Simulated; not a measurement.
**Run report: C2H6FNSi, molecular dynamics**

The run: molecular dynamics of C2H6FNSi, SMILES C[SiH]1NC1F. Method and program: RKS r2SCAN-d3bj/6-31G*.

The geometry comes from this level: PBE0-D4/def2-TZVP. Figures and captions count atoms from 1; the log counts them from 0 in places.

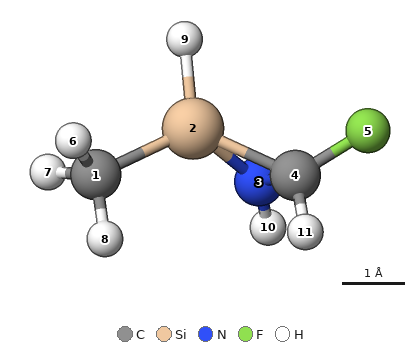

**Figure 1.** The input geometry (ball-and-stick view, seen at a tilt; atoms are numbered from 1 in the order of the input). Bond lengths as drawn: C–F 1.39 Å, C–H 1.09 Å, C–N 1.42 Å, C–Si 1.85 to 1.86 Å, H–N 1.01 Å, H–Si 1.48 Å and N–Si 1.70 Å.

Summary:

```tsv
quantity	value
outcome	finished
mean temperature over the second half	416 K
trajectory	20 steps, 20 fs
ensemble	nvt_nose_hoover
temperature in the input	700 K
time step	1 fs
potential energy (last step)	−14250.2961 eV
mean-field energy (last step)	−14250.2382 eV
dispersion energy (last step)	−0.0578 eV
SCF solution under orbital rotations (last step)	stable
largest force (length of the vector) (last step)	4.405 eV/Å
dipole moment (last step)	2.62 D
hardware	4 threads of INTEL XEON PLATINUM @ 2.30GHz, 23 GiB of memory available, shared host
wall time	17 s (CPU time 60 s)
peak memory	0.22 GiB
```

The program warns: the dispersion correction has no parameters fitted for this combination and takes those fitted for r2SCAN with other terms. So short a trajectory is not equilibrated. The temperature stays far from the 700 K of the thermostat over the second half: the run isn't equilibrated.

Input:
```yaml
crystal:
  periodic: [false, false, false]
  atoms:
    - {symbol: C, position_ang: [-0.716745, 0.583211, -1.492204]}
    - {symbol: Si, position_ang: [0.563837, -0.091964, -0.328157]}
    - {symbol: N, position_ang: [0.168475, -1.201507, 0.897391]}
    - {symbol: C, position_ang: [0.428142, 0.053396, 1.511884]}
    - {symbol: F, position_ang: [1.521719, 0.072077, 2.362379]}
    - {symbol: H, position_ang: [-0.358928, 1.504318, -1.959735]}
    - {symbol: H, position_ang: [-0.926104, -0.133316, -2.291253]}
    - {symbol: H, position_ang: [-1.649527, 0.796973, -0.967415]}
    - {symbol: H, position_ang: [1.878014, -0.282888, -0.984673]}
    - {symbol: H, position_ang: [-0.451023, -1.913030, 1.245399]}
    - {symbol: H, position_ang: [-0.392461, 0.555730, 2.027085]}
basis:
  gaussian: {orbitals: "6-31G*"}
hamiltonian: {xc: {name: r2SCAN}, dispersion: d3bj}
md: {timestep: 1 fs, n_steps: 20, ensemble: nvt_nose_hoover, temperature: 700, initial_velocities: maxwell_boltzmann, seed: 251}
```

Launch command:
```bash
dft run in.yaml --threads 4 --pin off --events-out ev --progress --plain --max-ram 10444MiB
```

Output:
```
Warning: the engine holds no damping parameters fitted to this dispersion correction and functional, so the run takes those fitted to r2scan beside the three-body term, which d3bj leaves out (hamiltonian.dispersion, under Limitations)
Functional definition: r2SCAN
  name "r2SCAN"
  cite "Furness, Kaplan, Ning, Perdew & Sun, J. Phys. Chem. Lett. 11, 8208 (2020) doi:10.1021/acs.jpclett.0c02405"
  cite "Furness, Kaplan, Ning, Perdew & Sun, J. Phys. Chem. Lett. 11, 9248 (2020) doi:10.1021/acs.jpclett.0c03077"
  parent r2scan
  parameter k0 = 0.174
  parameter k1 = 0.065
  parameter a1 = 4.9479
  exchange = r2scan_x(k0 = k0, k1 = k1, a1 = a1)
  correlation = r2scan_c
1108 factors; their error is unknown
mean field evaluation 1: about -14241.1985 eV, gradient 6.7e1 eV
mean field evaluation 2: about -14226.1567 eV, gradient 1.0e2 eV
mean field evaluation 4: about -14250.7282 eV, gradient 5.9e0 eV
mean field evaluation 8: about -14250.8065 eV, gradient 1.7e-1 eV
mean field evaluation 16: about -14250.7173 eV, gradient 3.8e-4 eV
mean field -14250.71727764 eV, -523.7042004703 hartree, gradient 5.6e-5 eV, S^2 0.000000; 0 other end points of the search recorded, 0 dependent functions left out
the calculation of the forces begins
reference -14250.71728609 eV, -523.7042007808 hartree; 24, 24 occupied and 67, 67 virtual orbitals, 1108 factors
md step     0: t =     0.00 fs  T =   700.0 K  F+E_penalty+E_count = -14250.77610922 eV  E_kin = 0.814338 eV  conserved = -14249.96177122 eV  (29 SCF iters)
these checks for a lower state are left out or cut short: starts, cluster_reference, orbital_swaps, neighbouring_geometries, increment
1108 factors; their error is unknown
mean field -14250.62763249 eV, -523.7009060717 hartree, gradient 2.3e-5 eV, S^2 0.000000; 0 other end points of the search recorded, 0 dependent functions left out
[... from here on the field's lines of each further geometry are left out, up to the last ...]
md step     1: t =     1.00 fs  T =   629.6 K  F+E_penalty+E_count = -14250.68652729 eV  E_kin = 0.732452 eV  conserved = -14249.95407720 eV  (30 SCF iters, 3 dispersion substeps)
md step     2: t =     2.00 fs  T =   487.4 K  F+E_penalty+E_count = -14250.51083183 eV  E_kin = 0.567063 eV  conserved = -14249.94378606 eV  (29 SCF iters, 3 dispersion substeps)
md step     3: t =     3.00 fs  T =   393.2 K  F+E_penalty+E_count = -14250.39911803 eV  E_kin = 0.457471 eV  conserved = -14249.94170684 eV  (31 SCF iters, 3 dispersion substeps)
md step     4: t =     4.00 fs  T =   382.0 K  F+E_penalty+E_count = -14250.38987147 eV  E_kin = 0.444357 eV  conserved = -14249.94564990 eV  (30 SCF iters, 3 dispersion substeps)
md step     5: t =     5.00 fs  T =   409.3 K  F+E_penalty+E_count = -14250.42654458 eV  E_kin = 0.476212 eV  conserved = -14249.95058754 eV  (31 SCF iters, 3 dispersion substeps)
md step     6: t =     6.00 fs  T =   411.0 K  F+E_penalty+E_count = -14250.43184511 eV  E_kin = 0.478095 eV  conserved = -14249.95416890 eV  (30 SCF iters, 3 dispersion substeps)
md step     7: t =     7.00 fs  T =   351.7 K  F+E_penalty+E_count = -14250.35919464 eV  E_kin = 0.409131 eV  conserved = -14249.95067106 eV  (30 SCF iters, 3 dispersion substeps)
md step     8: t =     8.00 fs  T =   286.6 K  F+E_penalty+E_count = -14250.27280413 eV  E_kin = 0.333397 eV  conserved = -14249.94020973 eV  (31 SCF iters, 3 dispersion substeps)
md step     9: t =     9.00 fs  T =   325.1 K  F+E_penalty+E_count = -14250.31847009 eV  E_kin = 0.378149 eV  conserved = -14249.94135256 eV  (31 SCF iters, 3 dispersion substeps)
md step    10: t =    10.00 fs  T =   449.2 K  F+E_penalty+E_count = -14250.47605255 eV  E_kin = 0.522569 eV  conserved = -14249.95485319 eV  (31 SCF iters, 3 dispersion substeps)
md step    11: t =    11.00 fs  T =   516.6 K  F+E_penalty+E_count = -14250.55745377 eV  E_kin = 0.600956 eV  conserved = -14249.95832933 eV  (29 SCF iters, 3 dispersion substeps)
md step    12: t =    12.00 fs  T =   477.8 K  F+E_penalty+E_count = -14250.50338536 eV  E_kin = 0.555828 eV  conserved = -14249.94989714 eV  (30 SCF iters, 3 dispersion substeps)
md step    13: t =    13.00 fs  T =   418.7 K  F+E_penalty+E_count = -14250.42779148 eV  E_kin = 0.487066 eV  conserved = -14249.94355709 eV  (31 SCF iters, 3 dispersion substeps)
md step    14: t =    14.00 fs  T =   414.9 K  F+E_penalty+E_count = -14250.42482451 eV  E_kin = 0.482707 eV  conserved = -14249.94544489 eV  (31 SCF iters, 3 dispersion substeps)
md step    15: t =    15.00 fs  T =   453.1 K  F+E_penalty+E_count = -14250.47292007 eV  E_kin = 0.527104 eV  conserved = -14249.94970213 eV  (30 SCF iters, 3 dispersion substeps)
md step    16: t =    16.00 fs  T =   478.3 K  F+E_penalty+E_count = -14250.50510447 eV  E_kin = 0.556398 eV  conserved = -14249.95323064 eV  (31 SCF iters, 3 dispersion substeps)
md step    17: t =    17.00 fs  T =   443.4 K  F+E_penalty+E_count = -14250.46505778 eV  E_kin = 0.515782 eV  conserved = -14249.95446801 eV  (30 SCF iters, 3 dispersion substeps)
md step    18: t =    18.00 fs  T =   344.7 K  F+E_penalty+E_count = -14250.34366005 eV  E_kin = 0.400948 eV  conserved = -14249.94850867 eV  (31 SCF iters, 3 dispersion substeps)
md step    19: t =    19.00 fs  T =   265.5 K  F+E_penalty+E_count = -14250.24118337 eV  E_kin = 0.308868 eV  conserved = -14249.93861698 eV  (50 SCF iters, 3 dispersion substeps)
the calculation of the forces begins
reference -14250.23824928 eV, -523.6865965026 hartree; 24, 24 occupied and 67, 67 virtual orbitals, 1108 factors
1108 factors; their error is unknown
mean field evaluation 192: about -14250.2382 eV, gradient 2.5e-5 eV
mean field -14250.23824053 eV, -523.6865961809 hartree, gradient 2.5e-5 eV, S^2 0.000000; 1 other end points of the search recorded, 0 dependent functions left out
the calculation of the forces begins
reference -14250.23824928 eV, -523.6865965026 hartree; 24, 24 occupied and 67, 67 virtual orbitals, 1108 factors
md step    20: t =    20.00 fs  T =   309.6 K  F+E_penalty+E_count = -14250.29608206 eV  E_kin = 0.360173 eV  conserved = -14249.94273029 eV  (50 SCF iters, 3 dispersion substeps)
```

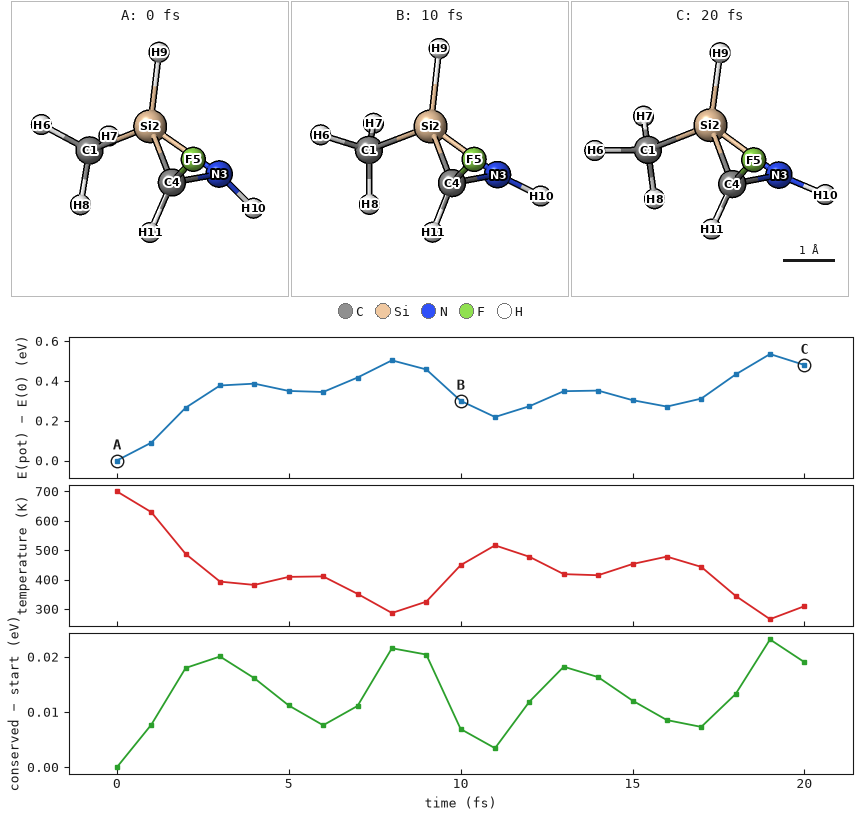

**Figure 2.** Frames of the molecular dynamics (ball-and-stick, seen at a tilt) above the curves, on which the letters mark them. The trajectory kept here has 21 frames over 20 fs. The temperature starts at 700 K, ranges from 266 to 700 K and averages 416 K over the second half. The potential energy ends 0.480 eV above its first value. The conserved quantity stays within 0.023 eV. After an unweighted best fit of the last frame on the first, the root-mean-square displacement is 0.32 Å, and H7 has moved furthest (0.56 Å).

```
Total energy: -14250.29609081 eV, -523.6887221396 hartree
Atom 0 at    -0.718720     0.604008    -1.528871 Å, force    -0.019117     1.909914     0.546567 eV/Å
Atom 1 at     0.548585    -0.131767    -0.378485 Å, force    -0.631042     0.192479     2.137464 eV/Å
Atom 2 at     0.113704    -1.192617     0.904728 Å, force     0.178419     2.123068     0.968830 eV/Å
Atom 3 at     0.438334     0.078945     1.571763 Å, force     2.159952    -2.096863    -3.215670 eV/Å
Atom 4 at     1.555223     0.084471     2.410342 Å, force     0.601675    -0.417271    -0.350309 eV/Å
Atom 5 at    -0.641551     1.741944    -1.531051 Å, force     0.060674    -1.154621     0.247448 eV/Å
Atom 6 at    -0.602888     0.352867    -2.547027 Å, force     0.466797    -0.620593    -1.525507 eV/Å
Atom 7 at    -1.753599     0.390339    -1.310212 Å, force    -0.464543    -0.246362     0.549473 eV/Å
Atom 8 at     1.837975    -0.368733    -1.004869 Å, force     0.569835    -0.028813    -0.322322 eV/Å
Atom 9 at    -0.069424    -2.013652     1.441234 Å, force    -0.217371    -0.835258    -0.075514 eV/Å
Atom 10 at    -0.213894     0.624647     2.141049 Å, force    -2.705279     1.174320     1.039540 eV/Å
Dipole moment:    -0.379338    -0.027180    -0.391809 e Å
```

Trajectory as extended XYZ (Å, eV, eV/Å), 9 of the 21 frames kept, from step=0 to step=20:
```
11
Properties=species:S:1:pos:R:3:forces:R:3 step=0 time_fs=0.0 energy=-14250.77611 temperature=700.0
C    -0.7167    0.5832   -1.4922   -0.0030   0.0135  -0.0512
Si    0.5638   -0.0920   -0.3282    0.2440   0.1712  -0.3230
N     0.1685   -1.2015    0.8974    0.0014  -0.2257   0.1034
C     0.4281    0.0534    1.5119   -0.0956   0.0507   0.0880
F     1.5217    0.0721    2.3624    0.3021   0.0562   0.2068
H    -0.3589    1.5043   -1.9597    0.0080   0.1222  -0.0785
H    -0.9261   -0.1333   -2.2913   -0.0636  -0.0662  -0.1174
H    -1.6495    0.7970   -0.9674   -0.1315   0.0367   0.0465
H     1.8780   -0.2829   -0.9847    0.0804  -0.0150  -0.0460
H    -0.4510   -1.9130    1.2454   -0.1866  -0.2250   0.0937
H    -0.3925    0.5557    2.0271   -0.1556   0.0815   0.0778
11
Properties=species:S:1:pos:R:3:forces:R:3 step=2 time_fs=2.0 energy=-14250.51083 temperature=487.4
C    -0.7181    0.5865   -1.5028   -1.0737  -2.3848   0.1159
Si    0.5621   -0.0968   -0.3274   -0.5796   0.2781  -0.4929
N     0.1630   -1.1852    0.9016    0.2388  -0.7682  -0.4064
C     0.4345    0.0504    1.5057   -1.7070   1.0269   1.4470
F     1.5298    0.0725    2.3705   -0.2034   0.1272  -0.0192
H    -0.3479    1.5052   -1.8482    0.4273   1.5847  -0.9055
H    -0.8930   -0.1378   -2.3879    0.1405   1.1848   1.2852
H    -1.6621    0.7623   -0.9392    0.3488  -0.1367  -0.5269
H     1.8090   -0.2996   -1.0119    0.9786  -0.1188  -0.3671
H    -0.4048   -1.9529    1.2032   -0.2917  -0.2609   0.4064
H    -0.4896    0.5489    2.0202    1.7214  -0.5323  -0.5367
11
Properties=species:S:1:pos:R:3:forces:R:3 step=5 time_fs=5.0 energy=-14250.42655 temperature=409.3
C    -0.7253    0.5793   -1.5182    0.3982   0.1229   0.2896
Si    0.5582   -0.1034   -0.3277   -0.3744   0.2785  -1.1631
N     0.1555   -1.1660    0.9057   -0.2227  -2.4350  -0.6283
C     0.4339    0.0521    1.5053   -1.3662   0.9775   1.6605
F     1.5409    0.0736    2.3826   -0.6781   0.1935  -0.2987
H    -0.3116    1.5958   -1.7379   -0.5614  -0.5681  -0.4020
H    -0.8353   -0.0624   -2.4433   -0.0478   0.8627   0.9014
H    -1.6582    0.7013   -0.9357    0.0583  -0.0576  -0.6223
H     1.7754   -0.3330   -1.0778    0.8801  -0.0580  -0.1369
H    -0.3494   -2.0200    1.1676    0.2402   0.7044   0.3850
H    -0.5124    0.5052    1.9764    1.6739  -0.0208   0.0148
11
Properties=species:S:1:pos:R:3:forces:R:3 step=8 time_fs=8.0 energy=-14250.27280 temperature=286.6
C    -0.7297    0.5727   -1.5298    1.8377   2.6859   2.3953
Si    0.5532   -0.1091   -0.3316    0.6904   0.0351  -1.7749
N     0.1471   -1.1606    0.9060    0.0684  -1.7951  -0.8377
C     0.4256    0.0597    1.5155    2.1365  -0.7943  -0.1936
F     1.5491    0.0755    2.3932   -0.8479   0.1941  -0.4996
H    -0.3171    1.6513   -1.6664   -0.9225  -1.4817  -0.2135
H    -0.7820    0.0747   -2.4415   -0.2533  -0.9237  -1.8025
H    -1.6539    0.6357   -0.9811   -0.7953   0.0873  -0.1112
H     1.8111   -0.3700   -1.1517   -0.2132   0.1954   0.6327
H    -0.2803   -2.0383    1.1673   -0.0956   0.1665   0.6114
H    -0.4162    0.4689    1.9439   -1.6053   1.6305   1.7936
11
Properties=species:S:1:pos:R:3:forces:R:3 step=10 time_fs=10.0 energy=-14250.47605 temperature=449.2
C    -0.7261    0.5777   -1.5296    0.9234   0.9958   1.3306
Si    0.5509   -0.1129   -0.3372    0.9647  -0.1021  -1.6642
N     0.1416   -1.1636    0.9033    0.2696  -0.6155  -0.6409
C     0.4261    0.0629    1.5229    1.5446  -0.6432  -0.0908
F     1.5524    0.0773    2.3992   -0.7742   0.1125  -0.5982
H    -0.3632    1.6223   -1.6295   -0.4294  -0.1657  -0.2605
H    -0.7573    0.1356   -2.5038   -0.1160  -0.4762  -0.6530
H    -1.6830    0.5953   -1.0205   -0.5009   0.0432  -0.1614
H     1.8312   -0.3868   -1.1753   -0.5728   0.2801   0.8543
H    -0.2359   -2.0378    1.1947   -0.3514  -0.4759   0.7142
H    -0.4007    0.5088    1.9930   -0.9577   1.0470   1.1699
11
Properties=species:S:1:pos:R:3:forces:R:3 step=12 time_fs=12.0 energy=-14250.50338 temperature=477.8
C    -0.7196    0.5856   -1.5252   -0.7675  -1.7375  -0.4902
Si    0.5498   -0.1167   -0.3450    0.8388  -0.1142  -1.1645
N     0.1367   -1.1685    0.8991   -0.0154  -0.4755   0.1701
C     0.4314    0.0642    1.5302   -0.5108   0.4520   0.9139
F     1.5542    0.0793    2.4039   -0.6032  -0.0176  -0.6591
H    -0.4250    1.5897   -1.6028    0.2586   1.9593  -0.3130
H    -0.7371    0.1785   -2.5895    0.0235   0.1913   1.3696
H    -1.7298    0.5565   -1.0664    0.3541  -0.0055  -0.3728
H     1.8303   -0.3932   -1.1670   -0.5196   0.2611   0.7639
H    -0.2035   -2.0524    1.2482   -0.0996   0.0123   0.3302
H    -0.4189    0.5865    2.0844    1.0410  -0.5257  -0.5481
11
Properties=species:S:1:pos:R:3:forces:R:3 step=15 time_fs=15.0 energy=-14250.47292 temperature=453.1
C    -0.7147    0.5885   -1.5221   -1.0100   0.0910  -1.3444
Si    0.5501   -0.1228   -0.3593   -0.0923   0.1185   0.3230
N     0.1290   -1.1785    0.8944   -0.2955  -0.3160   1.4432
C     0.4360    0.0689    1.5464   -0.9361   0.6295   0.5745
F     1.5547    0.0822    2.4085   -0.1833  -0.2192  -0.6176
H    -0.5036    1.6651   -1.5817   -0.0476   0.1368   0.0424
H    -0.7039    0.2547   -2.6193    0.1728   0.0588   1.4706
H    -1.7703    0.4979   -1.1603    0.7446  -0.0178  -0.1220
H     1.7986   -0.3857   -1.1051    0.3137   0.0605   0.1107
H    -0.1585   -2.0640    1.3442    0.1830   0.7327  -0.4473
H    -0.3725    0.6598    2.1755    1.1506  -1.2747  -1.4331
11
Properties=species:S:1:pos:R:3:forces:R:3 step=18 time_fs=18.0 energy=-14250.34366 temperature=344.7
C    -0.7166    0.5920   -1.5269   -0.1000   2.7578   0.6917
Si    0.5501   -0.1284   -0.3725   -1.0351   0.2915   1.8749
N     0.1198   -1.1896    0.8980    0.0678   1.5303   1.2248
C     0.4353    0.0771    1.5656    1.2177  -1.1957  -2.0125
F     1.5545    0.0841    2.4103    0.4198  -0.3804  -0.4344
H    -0.5826    1.7580   -1.5584   -0.1296  -1.8495   0.2704
H    -0.6549    0.3313   -2.5454    0.4468  -0.7469  -1.5688
H    -1.7571    0.4369   -1.2621   -0.2689  -0.1400   0.4984
H     1.7944   -0.3730   -1.0335    1.0772  -0.1120  -0.4761
H    -0.1023   -2.0267    1.4096   -0.1507  -0.4345  -0.1894
H    -0.2444    0.6376    2.1584   -1.5451   0.2792   0.1211
11
Properties=species:S:1:pos:R:3:forces:R:3 step=20 time_fs=20.0 energy=-14250.29608 temperature=309.6
C    -0.7187    0.6040   -1.5289   -0.0191   1.9099   0.5466
Si    0.5486   -0.1318   -0.3785   -0.6310   0.1925   2.1375
N     0.1137   -1.1926    0.9047    0.1784   2.1231   0.9688
C     0.4383    0.0789    1.5718    2.1600  -2.0969  -3.2157
F     1.5552    0.0845    2.4103    0.6017  -0.4173  -0.3503
H    -0.6416    1.7419   -1.5311    0.0607  -1.1546   0.2474
H    -0.6029    0.3529   -2.5470    0.4668  -0.6206  -1.5255
H    -1.7536    0.3903   -1.3102   -0.4645  -0.2464   0.5495
H     1.8380   -0.3687   -1.0049    0.5698  -0.0288  -0.3223
H    -0.0694   -2.0137    1.4412   -0.2174  -0.8353  -0.0755
H    -0.2139    0.6246    2.1410   -2.7053   1.1743   1.0395
```

Hardware used: 4 threads of Intel Xeon Platinum 8581C. The machine was shared, and the program was a development build.
